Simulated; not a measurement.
Geometry relaxation of Ti12N2O (part 1 of 3)

- system: Ti12N2O (slab, 15 atoms in the cell)
- method: DFT PBE+D3(BJ), scalar-relativistic, plane waves, PAW, no spin polarisation

The structure derives from an entry of the Crystallography Open Database. The input holds or restrains some coordinates. Forces given for the steps count only the free coordinates. It belongs to a series of runs on one base structure; here: 1 N2O a cell, donor, over a top Ti site.

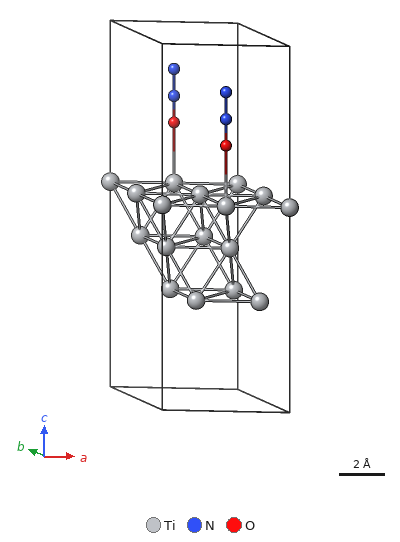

**Figure 1.** The structure as given in the input (ball-and-stick view of the cell of the calculation, with the vacuum cut short, seen slightly off an axis). An atom can appear more than once, as a periodic image.

## Input
```yaml
crystal:
  lattice:
    - [5.7102790035, 0.0, 0.0]
    - [-2.8551395017, 4.9452466797, 0.0]
    - [0.0, 0.0, 25.1003232825]
  atoms:
    - { symbol: Ti, position: [0.3333333333, 0.1666666667, 0.3187209946] }
    - { symbol: Ti, position: [0.3333333333, 0.6666666667, 0.3187209946] }
    - { symbol: Ti, position: [0.8333333333, 0.1666666667, 0.3187209946] }
    - { symbol: Ti, position: [0.8333333333, 0.6666666667, 0.3187209946] }
    - { symbol: Ti, position: [0.6666666667, 0.3333333333, 0.4082328341] }
    - { symbol: Ti, position: [0.6666666667, 0.8333333333, 0.4082328341] }
    - { symbol: Ti, position: [0.1666666667, 0.3333333333, 0.4082328341] }
    - { symbol: Ti, position: [0.1666666667, 0.8333333333, 0.4082328341] }
    - { symbol: Ti, position: [0.0, 0.5, 0.4975629768] }
    - { symbol: Ti, position: [0.0, 0.0, 0.4975629768] }
    - { symbol: Ti, position: [0.5, 0.5, 0.4975629768] }
    - { symbol: Ti, position: [0.5, 0.0, 0.4975629768] }
    - { symbol: "N", position: [0.5, 0.0, 0.704647959] }
    - { symbol: "N", position: [0.5, 0.0, 0.6556485901] }
    - { symbol: O, position: [0.5, 0.0, 0.6075217199] }
basis:
  ecutwfc: 420
kpoints:
  mp_grid: { grid: [4, 4, 1] }
hamiltonian:
  xc: pbe
  dispersion: d3bj
scf:
  occupations: { method: gaussian, width: 0.1 }
output:
  forces: true
  eigenvalues: true
  write_density: true
  write_potential: true
  elf: true
  volumetric_format: npy
relax:
  adjacent_minimum: "off"
  f_tol: 0.04
  max_steps: 100
  constraints: [{ sites: [0, 1, 2, 3] }]
efield:
  axis: 3
  dipole_correction: true
  ramp_width: 0.04
```

Hardware: 4 threads of Intel Xeon (Sapphire Rapids), 16 GiB of memory available, shared host.

Command:
```bash
dft run input.yaml --threads 4 --pin off --max-ram 10240MiB --backend cpu --events-out ev --progress --plain --runs-dir out
```

## Output
```
Engine: dft, x86_64-unknown-linux-gnu
Pseudopotentials: kind: paw
Pseudopotential: Ti, paw, valence charge 12, recommended cutoff 420 eV (normal), Ti.paw
Pseudopotential: N, paw, valence charge 5, recommended cutoff 420 eV (normal), N.paw
Pseudopotential: O, paw, valence charge 6, recommended cutoff 420 eV (normal), O.paw
Functional definition: PBE
  parameter kappa = 0.804
  parameter beta = 0.06672455060314922
  exchange = pbe_x(kappa = kappa, mu = beta*pi^2/3)
  correlation = pbe_c(beta = beta)
Crystal: 15 atoms, lattice volume = 708.801 Å³
Basis set: ecut = 420 eV, 13919 PW (Γ), exchange–correlation on 80×80×360 points (8 copies of the dense FFT grid, shifted against one another)
Bands: 96, of which v1, the nominal top of the filled ones, is band 80 counted from 1 (79 counted from 0)
Symmetry: 6 space group operations
Space group: P3m1 (ITA 156), of the structure as read, at distance tolerance 8.9e-5 Å
k-points: 4 of 16 (time reversal used)
Non-local potential: Ti, projectors of the file, l = 0: 3, l = 1: 2, l = 2: 3, l = 3: 1
Non-local potential: N, projectors of the file, l = 0: 2, l = 1: 2, l = 2: 1
Non-local potential: O, projectors of the file, l = 0: 2, l = 1: 2, l = 2: 1
PAW form: soft (Blöchl's): semilocal exchange-correlation on the pseudo side does not see the compensation charge
PAW one-centre angular grid: Ti, 590 points (default); XC on 64 Gauss nodes
PAW one-centre angular grid: N, 110 points (default); XC on 64 Gauss nodes
PAW one-centre angular grid: O, 110 points (default); XC on 64 Gauss nodes
Initial density: superposition of atomic densities (neutral atoms: chi_scale 0, normalization atom), corrected by the library's trained network
Initial wavefunctions: pseudopotential atomic-orbital guess
Functional: x = pbe(κ = 0.804, μ = 0.2195149727645171), c = pbe(β = 0.06672455060314922)
SCF iter   1: F=—  HF=-31326.356623 eV  |F-HF|=—  |Δ(HF+E_count)|=         —  Δρ=9.03e-3  dr2=8.37e0  ethr=1.77e-3  p=-0.179 e·Å  D=-4.56e-2 V/Å  ΔV_dip=1.15 eV  dr2_dipole=3.21e0  V_vac-E_F(+/−)=5.29/4.15 eV  ⟨swp⟩=10.0  Hψ=1780  notcnv=0
efield: sawtooth ramp at fractional position 0.9917 (placed from the atoms, in the widest stretch of the axis that holds none; the zero of the levels goes with the place), width 0.0400; the density the first Hamiltonian is built on has a dipole p = -0.179 e·Å; the dipole correction subtracts the counter field D = -4.56e-2 V/Å, which shifts the + side's vacuum level by +1.15 eV against the − side's; the planar-averaged density in the ramp window peaks in size at 9.9e-5 e/Å³
preconditioner: auto → LDOS  [metal: Δε(μ)=0.044 eV  Ē_g=3.235 eV  σ=0.100 eV  W_gap=0.24  n_scr=94 (ndim 8)  ℏωp=10.8 eV  f_vac=0.594  D(μ)=24.41/eV (n_scr^D=174)  β→1.0]
SCF iter   2: F=—  HF=-31326.396565 eV  |F-HF|=—  |Δ(HF+E_count)|=   3.99e-2  Δρ=1.29e-2  dr2=1.94e0  ethr=1.77e-3  p=-0.073 e·Å  D=-1.87e-2 V/Å  ΔV_dip=0.47 eV  dr2_dipole=3.15e-3  V_vac-E_F(+/−)=5.09/4.63 eV  ⟨swp⟩=3.0  Hψ=657  notcnv=0  defer=12
SCF iter   3: F=—  HF=-31326.171970 eV  |F-HF|=—  |Δ(HF+E_count)|=   2.25e-1  Δρ=2.25e-3  dr2=6.80e-2  ethr=1.21e-3  p=-0.028 e·Å  D=-7.05e-3 V/Å  ΔV_dip=0.18 eV  dr2_dipole=6.08e-3  V_vac-E_F(+/−)=4.76/4.59 eV  ⟨swp⟩=3.0  Hψ=506  notcnv=0  defer=11
SCF iter   4: F=—  HF=-31326.169435 eV  |F-HF|=—  |Δ(HF+E_count)|=   2.54e-3  Δρ=1.65e-3  dr2=2.77e-2  ethr=4.25e-5  p=-0.024 e·Å  D=-6.17e-3 V/Å  ΔV_dip=0.15 eV  dr2_dipole=3.89e-3  V_vac-E_F(+/−)=4.74/4.59 eV  ⟨swp⟩=3.0  Hψ=518  notcnv=0  defer=12
SCF iter   5: F=—  HF=-31326.168242 eV  |F-HF|=—  |Δ(HF+E_count)|=   1.19e-3  Δρ=6.01e-4  dr2=4.02e-3  ethr=1.73e-5  p=-0.008 e·Å  D=-1.96e-3 V/Å  ΔV_dip=0.05 eV  dr2_dipole=1.32e-7  V_vac-E_F(+/−)=4.66/4.61 eV  ⟨swp⟩=2.2  Hψ=543  notcnv=0  defer=9
SCF iter   6: F=—  HF=-31326.168654 eV  |F-HF|=—  |Δ(HF+E_count)|=   4.12e-4  Δρ=2.41e-4  dr2=1.49e-3  ethr=2.51e-6  p=0.000 e·Å  D=1.27e-4 V/Å  ΔV_dip=-0.00 eV  dr2_dipole=9.71e-5  V_vac-E_F(+/−)=4.62/4.62 eV  ⟨swp⟩=3.0  Hψ=582  notcnv=0  defer=10
SCF iter   7: F=—  HF=-31326.168938 eV  |F-HF|=—  |Δ(HF+E_count)|=   2.84e-4  Δρ=8.45e-5  dr2=1.54e-4  ethr=9.30e-7  p=0.005 e·Å  D=1.25e-3 V/Å  ΔV_dip=-0.03 eV  dr2_dipole=1.70e-5  V_vac-E_F(+/−)=4.60/4.63 eV  ⟨swp⟩=2.2  Hψ=490  notcnv=0  defer=10
SCF iter   8: F=-31326.168990 eV  HF=-31326.169003 eV  |F-HF|=1.32e-5  |Δ(HF+E_count)|=   6.43e-5  Δρ=3.12e-5  dr2=2.38e-5  ethr=2.50e-8  p=0.006 e·Å  D=1.55e-3 V/Å  ΔV_dip=-0.04 eV  dr2_dipole=5.69e-6  V_vac-E_F(+/−)=4.60/4.64 eV  ⟨swp⟩=40.0  Hψ=4904  notcnv=0
SCF 1 converged in 8 iterations: F = -31326.168990 eV  dr2 = 2.38e-5
  greatest PAW one-centre occupation: 0.999 electrons in one spin orbital (limit 2), on the Ti atom at site 6 (counted from 0), in its partial waves of l = 0
relax step   1: F+E_penalty+E_count = -31326.16898955 eV  Δ(F+E_penalty+E_count) = +0.000e0 eV  max|allowed force component| = 7.252e0 eV/Å  Δτ_max = 0.0000 Å  (8 SCF iters, dr2 threshold 4.00e-5 eV, accepted)
Initial density: handed on by an earlier stage of this run
Initial wavefunctions: those handed on with the density
iter 1 solved again at ethr=2.48e-4 eV; its pass at ethr=3.10e-3 eV (dr2=3.97e-1 eV) is discarded
SCF iter   1: F=—  HF=-31326.635328 eV  |F-HF|=—  |Δ(HF+E_count)|=         —  Δρ=8.84e-3  dr2=3.09e-1  ethr=2.48e-4  p=0.006 e·Å  D=1.55e-3 V/Å  ΔV_dip=-0.04 eV  dr2_dipole=9.41e-3  V_vac-E_F(+/−)=4.60/4.64 eV  ⟨swp⟩=2.0  Hψ=1246  notcnv=0  defer=15
efield: sawtooth ramp at fractional position 0.9917 (handed on by an earlier solve), width 0.0400; the density the first Hamiltonian is built on has a dipole p = 0.006 e·Å; the dipole correction subtracts the counter field D = 1.55e-3 V/Å, which shifts the + side's vacuum level by -0.04 eV against the − side's; the planar-averaged density in the ramp window peaks in size at 1.9e-6 e/Å³
preconditioner: auto → LDOS  [metal: Δε(μ)=0.047 eV  Ē_g=3.505 eV  σ=0.100 eV  W_gap=0.26  n_scr=94 (ndim 8)  ℏωp=10.8 eV  f_vac=0.591  D(μ)=22.68/eV (n_scr^D=162)  β→1.0]
SCF iter   2: F=—  HF=-31326.629437 eV  |F-HF|=—  |Δ(HF+E_count)|=   5.89e-3  Δρ=6.20e-3  dr2=2.36e-1  ethr=1.93e-4  p=0.076 e·Å  D=1.94e-2 V/Å  ΔV_dip=-0.49 eV  dr2_dipole=7.92e-3  V_vac-E_F(+/−)=4.15/4.63 eV  ⟨swp⟩=3.0  Hψ=585  notcnv=0  defer=15
SCF iter   3: F=—  HF=-31326.585820 eV  |F-HF|=—  |Δ(HF+E_count)|=   4.36e-2  Δρ=2.85e-3  dr2=6.31e-2  ethr=1.48e-4  p=0.038 e·Å  D=9.72e-3 V/Å  ΔV_dip=-0.24 eV  dr2_dipole=2.57e-4  V_vac-E_F(+/−)=4.39/4.63 eV  ⟨swp⟩=3.0  Hψ=512  notcnv=0  defer=16
SCF iter   4: F=—  HF=-31326.575274 eV  |F-HF|=—  |Δ(HF+E_count)|=   1.05e-2  Δρ=7.57e-4  dr2=5.00e-3  ethr=3.94e-5  p=0.048 e·Å  D=1.24e-2 V/Å  ΔV_dip=-0.31 eV  dr2_dipole=1.99e-4  V_vac-E_F(+/−)=4.32/4.63 eV  ⟨swp⟩=2.2  Hψ=488  notcnv=0  defer=16
SCF iter   5: F=—  HF=-31326.574695 eV  |F-HF|=—  |Δ(HF+E_count)|=   5.79e-4  Δρ=3.21e-4  dr2=1.20e-3  ethr=3.12e-6  p=0.045 e·Å  D=1.16e-2 V/Å  ΔV_dip=-0.29 eV  dr2_dipole=3.20e-6  V_vac-E_F(+/−)=4.34/4.63 eV  ⟨swp⟩=3.0  Hψ=526  notcnv=0  defer=16
SCF iter   6: F=—  HF=-31326.574690 eV  |F-HF|=—  |Δ(HF+E_count)|=   4.91e-6  Δρ=1.14e-4  dr2=2.32e-4  ethr=7.47e-7  p=0.048 e·Å  D=1.21e-2 V/Å  ΔV_dip=-0.30 eV  dr2_dipole=1.57e-5  V_vac-E_F(+/−)=4.33/4.63 eV  ⟨swp⟩=2.0  Hψ=548  notcnv=0  defer=16
SCF iter   7: F=-31326.574715 eV  HF=-31326.574741 eV  |F-HF|=2.62e-5  |Δ(HF+E_count)|=   5.11e-5  Δρ=4.06e-5  dr2=3.50e-5  ethr=6.25e-8  p=0.049 e·Å  D=1.25e-2 V/Å  ΔV_dip=-0.31 eV  dr2_dipole=5.68e-6  V_vac-E_F(+/−)=4.32/4.63 eV  ⟨swp⟩=31.0  Hψ=4360  notcnv=0
SCF 2 converged in 7 iterations: F = -31326.574715 eV  dr2 = 3.50e-5
[... from here on the iterations of each SCF are left out, up to the last one ...]
relax step   2: F+E_penalty+E_count = -31326.57471459 eV  Δ(F+E_penalty+E_count) = -4.057e-1 eV  max|allowed force component| = 1.956e0 eV/Å  Δτ_max = 0.1042 Å  (7 SCF iters, dr2 threshold 1.00e-4 eV, accepted)
efield: sawtooth ramp at fractional position 0.9917 (handed on by an earlier solve), width 0.0400; the density the first Hamiltonian is built on has a dipole p = 0.049 e·Å; the dipole correction subtracts the counter field D = 1.25e-2 V/Å, which shifts the + side's vacuum level by -0.31 eV against the − side's; the planar-averaged density in the ramp window peaks in size at 3.3e-6 e/Å³
preconditioner: auto → LDOS  [metal: Δε(μ)=0.031 eV  Ē_g=3.555 eV  σ=0.100 eV  W_gap=0.17  n_scr=94 (ndim 8)  ℏωp=10.8 eV  f_vac=0.591  D(μ)=22.91/eV (n_scr^D=174)  β→1.0]
SCF 3 converged in 6 iterations: F = -31326.642508 eV  dr2 = 6.98e-5
relax step   3: F+E_penalty+E_count = -31326.64250784 eV  Δ(F+E_penalty+E_count) = -6.779e-2 eV  max|allowed force component| = 1.230e0 eV/Å  Δτ_max = 0.1186 Å  (6 SCF iters, dr2 threshold 1.00e-4 eV, accepted)
efield: sawtooth ramp at fractional position 0.9917 (handed on by an earlier solve), width 0.0400; the density the first Hamiltonian is built on has a dipole p = 0.084 e·Å; the dipole correction subtracts the counter field D = 2.13e-2 V/Å, which shifts the + side's vacuum level by -0.54 eV against the − side's; the planar-averaged density in the ramp window peaks in size at 2.5e-6 e/Å³
eigensolver tolerance schedule: the retry pair's looser diagonalisation over-reported the residual by 0.40 of it (diagonalisation noise at 0.12 of the residual, at the tolerance the schedule requests for it); recorded, not acted on — ethr = c·dr2/N_el stays at c = 1.0e-1
preconditioner: auto → LDOS  [metal: Δε(μ)=0.043 eV  Ē_g=3.612 eV  σ=0.100 eV  W_gap=0.24  n_scr=94 (ndim 8)  ℏωp=10.8 eV  f_vac=0.590  D(μ)=23.07/eV (n_scr^D=174)  β→1.0]
SCF 4 converged in 7 iterations: F = -31326.713295 eV  dr2 = 2.34e-5
relax step   4: F+E_penalty+E_count = -31326.71329459 eV  Δ(F+E_penalty+E_count) = -7.079e-2 eV  max|allowed force component| = 1.209e0 eV/Å  Δτ_max = 0.1953 Å  (7 SCF iters, dr2 threshold 1.00e-4 eV, accepted)
efield: sawtooth ramp at fractional position 0.9917 (handed on by an earlier solve), width 0.0400; the density the first Hamiltonian is built on has a dipole p = 0.128 e·Å; the dipole correction subtracts the counter field D = 3.28e-2 V/Å, which shifts the + side's vacuum level by -0.82 eV against the − side's; the planar-averaged density in the ramp window peaks in size at 4.8e-6 e/Å³
preconditioner: auto → LDOS  [metal: Δε(μ)=0.039 eV  Ē_g=3.714 eV  σ=0.100 eV  W_gap=0.21  n_scr=94 (ndim 8)  ℏωp=10.8 eV  f_vac=0.591  D(μ)=24.12/eV (n_scr^D=174)  β→1.0]
SCF 5 converged in 7 iterations: F = -31326.631870 eV  dr2 = 3.33e-5
relax step   5: F+E_penalty+E_count = -31326.63187002 eV  Δ(F+E_penalty+E_count) = +8.142e-2 eV  max|allowed force component| = 1.563e0 eV/Å  Δτ_max = 0.1931 Å  (7 SCF iters, dr2 threshold 1.00e-4 eV, rejected (line search))
efield: sawtooth ramp at fractional position 0.9917 (handed on by an earlier solve), width 0.0400; the density the first Hamiltonian is built on has a dipole p = 0.138 e·Å; the dipole correction subtracts the counter field D = 3.52e-2 V/Å, which shifts the + side's vacuum level by -0.88 eV against the − side's; the planar-averaged density in the ramp window peaks in size at 2.4e-6 e/Å³
preconditioner: auto → LDOS  [metal: Δε(μ)=0.017 eV  Ē_g=3.670 eV  σ=0.100 eV  W_gap=0.09  n_scr=94 (ndim 8)  ℏωp=10.8 eV  f_vac=0.592  D(μ)=23.10/eV (n_scr^D=174)  β→1.0]
SCF 6 converged in 9 iterations: F = -31326.747686 eV  dr2 = 8.65e-8
relax step   6: F+E_penalty+E_count = -31326.74768641 eV  Δ(F+E_penalty+E_count) = -3.439e-2 eV  max|allowed force component| = 2.858e-1 eV/Å  Δτ_max = 0.0941 Å  (9 SCF iters, accepted)
efield: sawtooth ramp at fractional position 0.9917 (handed on by an earlier solve), width 0.0400; the density the first Hamiltonian is built on has a dipole p = 0.115 e·Å; the dipole correction subtracts the counter field D = 2.94e-2 V/Å, which shifts the + side's vacuum level by -0.74 eV against the − side's; the planar-averaged density in the ramp window peaks in size at 2.8e-6 e/Å³
preconditioner: auto → LDOS  [metal: Δε(μ)=0.019 eV  Ē_g=3.676 eV  σ=0.100 eV  W_gap=0.11  n_scr=94 (ndim 8)  ℏωp=10.8 eV  f_vac=0.592  D(μ)=23.33/eV (n_scr^D=174)  β→1.0]
SCF 7 converged in 7 iterations: F = -31326.757541 eV  dr2 = 2.61e-6
relax step   7: F+E_penalty+E_count = -31326.75754062 eV  Δ(F+E_penalty+E_count) = -9.854e-3 eV  max|allowed force component| = 2.858e-1 eV/Å  Δτ_max = 0.0956 Å  (7 SCF iters, dr2 threshold 5.11e-6 eV, accepted)
efield: sawtooth ramp at fractional position 0.9917 (handed on by an earlier solve), width 0.0400; the density the first Hamiltonian is built on has a dipole p = 0.116 e·Å; the dipole correction subtracts the counter field D = 2.97e-2 V/Å, which shifts the + side's vacuum level by -0.75 eV against the − side's; the planar-averaged density in the ramp window peaks in size at 2.4e-6 e/Å³
preconditioner: auto → LDOS  [metal: Δε(μ)=0.031 eV  Ē_g=3.685 eV  σ=0.100 eV  W_gap=0.17  n_scr=94 (ndim 8)  ℏωp=10.8 eV  f_vac=0.592  D(μ)=22.99/eV (n_scr^D=174)  β→1.0]
SCF 8 converged in 5 iterations: F = -31326.757765 eV  dr2 = 1.99e-6
relax step   8: F+E_penalty+E_count = -31326.75776491 eV  Δ(F+E_penalty+E_count) = -2.243e-4 eV  max|allowed force component| = 2.273e-1 eV/Å  Δτ_max = 0.0060 Å  (5 SCF iters, dr2 threshold 5.11e-6 eV, accepted)
efield: sawtooth ramp at fractional position 0.9917 (handed on by an earlier solve), width 0.0400; the density the first Hamiltonian is built on has a dipole p = 0.117 e·Å; the dipole correction subtracts the counter field D = 2.99e-2 V/Å, which shifts the + side's vacuum level by -0.75 eV against the − side's; the planar-averaged density in the ramp window peaks in size at 2.5e-6 e/Å³
preconditioner: auto → LDOS  [metal: Δε(μ)=0.035 eV  Ē_g=3.682 eV  σ=0.100 eV  W_gap=0.19  n_scr=94 (ndim 8)  ℏωp=10.8 eV  f_vac=0.592  D(μ)=23.00/eV (n_scr^D=174)  β→1.0]
SCF 9 converged in 4 iterations: F = -31326.758064 eV  dr2 = 5.39e-6
```

Time and hardware: the PBE+D3(BJ) relaxation behind this (15 atoms in its input) took 64 s of wall time on 4 threads of Intel Xeon Platinum 8488C (Sapphire Rapids). The machine was shared, so the time is rough. The program was a development build.
